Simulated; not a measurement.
## Dielectric-response calculation of GaP

GaP (F-43m, 2 atoms in the cell), computed with DFT PBE, scalar-relativistic, plane waves, PAW, no spin polarisation.

The structure derives from an entry of the Crystallography Open Database. Figures and captions count atoms from 1; the log counts them from 0 in places.

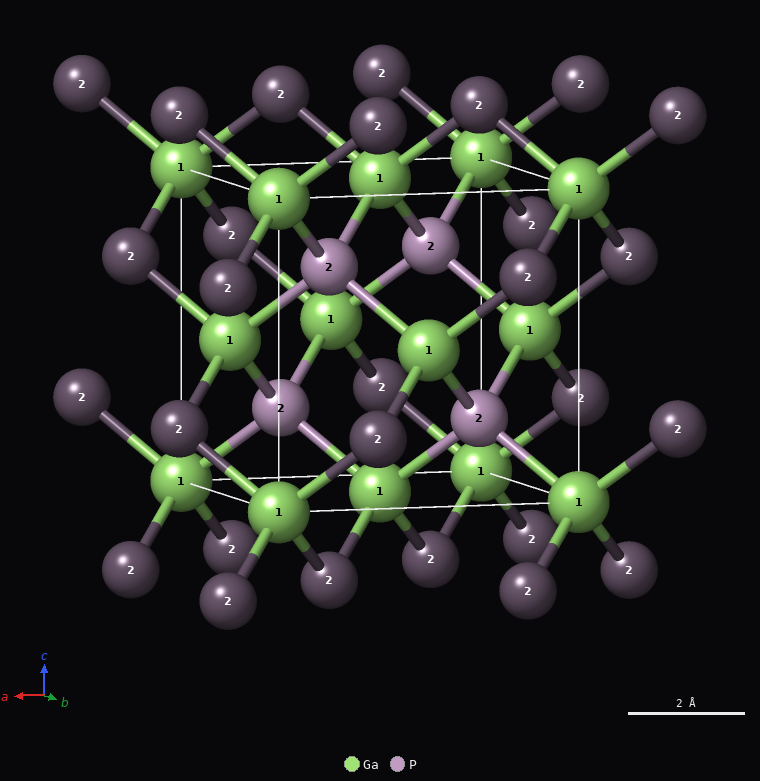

Figure 1. The structure as given in the input (ball-and-stick view of the cell 4 times as large as that of the calculation, set on its symmetry axes, seen at an oblique angle; neighbours outside the cell are drawn fainter; atoms are numbered from 1 in the order of the input). Near neighbours in the crystal (not all of them lie inside the picture): Ga has 4 P at 2.36 Å; P has 4 Ga at 2.36 Å.

## Input
```yaml
crystal:
  lattice:
    - [0.0, 2.72525, 2.72525]
    - [2.72525, 0.0, 2.72525]
    - [2.72525, 2.72525, 0.0]
  atoms:
    - { symbol: Ga, position: [0.0, 0.0, 0.0] }
    - { symbol: P, position: [0.25, 0.25, 0.25] }
basis:
  ecutwfc: 420
  ecutrho_ratio: 4
kpoints:
  mp_grid: { grid: [8, 8, 8] }
hamiltonian:
  xc: pbe
scf:
  occupations: { method: fixed }
output:
  forces: true
  stress: false
  eigenvalues: true
dielectric:
  field_mesh: kpoints
```

Machine: 4 threads of AMD EPYC (Zen 3), 189 GiB of memory available, shared host.

Launched with:
```bash
dft run input.yaml --threads 4 --pin off --max-ram 10240MiB --backend cpu --events-out ev --progress --plain --runs-dir out
```

## Log
```
Engine: dft, x86_64-unknown-linux-gnu
Pseudopotentials: kind: paw
Pseudopotential: Ga, paw, valence charge 13, recommended cutoff 420 eV (normal), Ga.paw
Pseudopotential: P, paw, valence charge 5, recommended cutoff 420 eV (normal), P.paw
Functional definition: PBE
  parameter kappa = 0.804
  parameter beta = 0.06672455060314922
  exchange = pbe_x(kappa = kappa, mu = beta*pi^2/3)
  correlation = pbe_c(beta = beta)
Crystal: 2 atoms, lattice volume = 40.481 Å³
Basis set: ecut = 420 eV, 749 PW (Γ), exchange–correlation on 54×54×54 points (8 copies of the dense FFT grid, shifted against one another)
Bands: 13, of which v1, the nominal top of the filled ones, is band 9 counted from 1 (8 counted from 0)
Symmetry: 24 space group operations
k-points: 95 of 512 (irreducible under 4 space group operations, time reversal used)
Non-local potential: Ga, projectors of the file, l = 0: 2, l = 1: 2, l = 2: 3, l = 3: 1
Non-local potential: P, projectors of the file, l = 0: 2, l = 1: 2, l = 2: 2
PAW form: soft (Blöchl's): semilocal exchange-correlation on the pseudo side does not see the compensation charge
PAW one-centre angular grid: Ga, 590 points (default); XC on 64 Gauss nodes
PAW one-centre angular grid: P, 110 points (default); XC on 64 Gauss nodes
Initial density: superposition of atomic densities (neutral atoms: chi_scale 0, normalization atom), corrected by the library's trained network
Initial wavefunctions: pseudopotential atomic-orbital guess
Functional: x = pbe(κ = 0.804, μ = 0.2195149727645171), c = pbe(β = 0.06672455060314922)
SCF iter   1: F=—  HF=-4539.548898 eV  |F-HF|=—  |Δ(HF+E_count)|=         —  Δρ=1.57e-3  dr2=1.34e-3  ethr=1.77e-3  ⟨swp⟩=4.9  Hψ=6524  notcnv=0  defer=172
preconditioner: auto → none  [insulator: Δε(μ)=1.630 eV  Ē_g=15.513 eV  n_scr=14 (ndim 8)  ℏωp=24.8 eV  f_vac=0.011  ε∞_Penn≈3.5]
SCF iter   2: F=—  HF=-4539.548048 eV  |F-HF|=—  |Δ(HF+E_count)|=   8.49e-4  Δρ=1.30e-3  dr2=4.64e-4  ethr=7.43e-6  ⟨swp⟩=2.9  Hψ=3243  notcnv=0  defer=185
SCF iter   3: F=—  HF=-4539.547845 eV  |F-HF|=—  |Δ(HF+E_count)|=   2.03e-4  Δρ=4.31e-4  dr2=5.74e-5  ethr=2.58e-6  ⟨swp⟩=2.0  Hψ=2290  notcnv=0  defer=180
SCF iter   4: F=—  HF=-4539.547890 eV  |F-HF|=—  |Δ(HF+E_count)|=   4.47e-5  Δρ=1.26e-4  dr2=4.27e-6  ethr=3.19e-7  ⟨swp⟩=2.0  Hψ=2267  notcnv=0  defer=172
SCF iter   5: F=—  HF=-4539.547892 eV  |F-HF|=—  |Δ(HF+E_count)|=   1.93e-6  Δρ=3.06e-5  dr2=4.01e-7  ethr=2.37e-8  ⟨swp⟩=2.0  Hψ=2072  notcnv=0  defer=165
SCF iter   6: F=—  HF=-4539.547891 eV  |F-HF|=—  |Δ(HF+E_count)|=   5.00e-7  Δρ=1.07e-5  dr2=2.85e-8  ethr=2.23e-9  ⟨swp⟩=3.0  Hψ=2298  notcnv=0  defer=165
SCF iter   7: F=—  HF=-4539.547891 eV  |F-HF|=—  |Δ(HF+E_count)|=   3.93e-8  Δρ=3.15e-6  dr2=1.92e-9  ethr=1.58e-10  ⟨swp⟩=2.0  Hψ=2042  notcnv=0  defer=165
SCF iter   8: F=-4539.547891 eV  HF=-4539.547891 eV  |F-HF|=7.64e-11  |Δ(HF+E_count)|=  5.94e-10  Δρ=5.82e-7  dr2=6.64e-11  ethr=1.00e-12  ⟨swp⟩=7.6  Hψ=8430  notcnv=0
SCF 1 converged in 8 iterations: F = -4539.547891 eV  dr2 = 6.64e-11
  greatest PAW one-centre occupation: 0.994 electrons in one spin orbital (limit 2), on the Ga atom at site 0 (counted from 0), in its partial waves of l = 2
DFPT response loops at Γ: preconditioner auto → none (the input reference at scf.mixing.eps_inf says where Resta's filter doesn't serve); β = 0.50; Broyden in place of MSR1
WARN: field response: the 8×8×8 k-mesh looks too coarse for the field response at k = (0.0000, 0.0000, 0.0000), direct gap 1.828 eV: take ε∞, Z* and everything formed from them as unconverged in the mesh. The response there varies over an interband length of 2.85 Å as this mesh's differences read it, which a coarse mesh reads short; the mesh's real-space period, 30.8 Å, is under 14 times that, 39.9 Å: field_mesh: auto, beside no phonons.dynamical_quadrupoles, solves it inside a basis that this mesh spans and, under method: fd, where it gets none, on a denser mesh; else type a denser kpoints.mp_grid, and compare
SCF converged after 8 iterations
Free energy (F): -4539.547891 eV
Harris-Foulkes:  -4539.547891 eV  (|F-HF|=7.64e-11)
Internal energy: -4539.547891 eV  (E = F + TS)
E sigma→0 (E₀):  -4539.547891 eV
Fermi energy:    7.085932 eV
--- Per-component energies (eV) ---
  E_band       = -58.217621
  E_kinetic    = 186.315354
  E_local      = -2200.450558  (includes V_loc(G=0)·N_el)
  E_nonlocal   = 458.831956
  E_hartree    = 1017.545227
  E_xc         = -130.787510
  E_vxc        = -119.039786  (∫ρ·V_xc dr)
  E_paw        = -2558.357312  (= ΣΔE_a)
  E_vpaw       = -418.964446  (= ΣTr[D̂ρ^β])
  E_aug_tail   = -0.000104  (compensation charges beyond the density's cutoff)
  E_ewald      = -1312.644944
  E_smearing   = -0.000000  (= −TS)
  E_closure    = 0.000000  (closes the sum)
  Σ components = -4539.547891   (vs F -4539.547891, Δ=0.00e0)
--- Forces (eV/Å), atoms counted from 1 ---
  atom   1  Ga     0.00000000    -0.00000000    -0.00000000
  atom   2  P     -0.00000000     0.00000000    -0.00000000
  max |Σ_I F_I| component: 3.70e-17 eV/Å
--- Band table (eV; the first three rows and the last of 95) ---
  k-point 0: bands = ["-7.4452", "-7.4452", "-7.4452", "-7.3456", "-7.3456", "-5.4064", "7.0859", "7.0859", "7.0859", "8.9143", "10.9710", "10.9710", "10.9710"]
  k-point 1: bands = ["-7.4592", "-7.4405", "-7.4405", "-7.3456", "-7.3456", "-5.2039", "5.4583", "6.8561", "6.8561", "9.5376", "11.3201", "11.3201", "11.5528"]
  k-point 2: bands = ["-7.4897", "-7.4305", "-7.4305", "-7.3443", "-7.3443", "-4.6303", "3.2111", "6.4233", "6.4233", "9.2434", "11.8254", "11.8254", "13.4326"]
  k-point 94: bands = ["-7.5447", "-7.4065", "-7.3853", "-7.3607", "-7.3368", "-2.3485", "0.5382", "3.5112", "3.6660", "11.7868", "11.9484", "13.1883", "13.2301"]
--- Dielectric response (ions clamped): 1 representative field direction + reference, on 95 of 512 k-points (Σ response iterations 8) ---
  k mesh reduced under 4 symmetry operations, with k and −k counted as one. Each operation leaves every solved perturbation unchanged. A smaller set is not considered because the run solves the response to a homogeneous field
  ε∞ (high-frequency dielectric tensor):
       10.067506     0.000000    -0.000000
       -0.000000    10.067506     0.000000
        0.000000     0.000000    10.067506
  Born effective charges Z* (e; rows j = field, columns β = displacement):
    site 0:
         2.15015    0.00000   -0.00000
         0.00000    2.15015   -0.00000
         0.00000    0.00000    2.15015
    site 1:
        -2.15015   -0.00000    0.00000
        -0.00000   -2.15015    0.00000
        -0.00000   -0.00000   -2.15015
  Z* charge neutrality: 6.212e-6 e pre-enforcement
  k-mesh period / interband length: 30.8 Å / 2.85 Å = 10.81 at k = (0.0000, 0.0000, 0.0000), direct gap 1.828 eV — UNDER 14: by this measure the k-mesh is too coarse for the response
```

## Summary

```json
{"quantity": "outcome", "value": "converged"}
{"quantity": "space group (tolerance 0.01 Å)", "value": "F-43m (216)"}
{"quantity": "electrons treated", "value": "18"}
{"quantity": "free energy", "value": "−4539.5479 eV"}
{"quantity": "Fermi energy", "value": "7.086 eV"}
{"quantity": "gap on the k-point mesh", "value": "1.64 eV"}
{"quantity": "largest force (length of the vector)", "value": "under 0.001 eV/Å"}
{"quantity": "ε∞ (xx, yy, zz)", "value": "10.07, 10.07, 10.07"}
{"quantity": "Born charges (mean of the diagonal)", "value": "Ga1 (2.15 e); P2 (−2.15 e)"}
{"quantity": "wall time", "value": "13 s (CPU time 46 s)"}
{"quantity": "peak memory", "value": "0.48 GiB"}
```

## Remarks

The program warns: the k-point mesh is coarse for the field response.
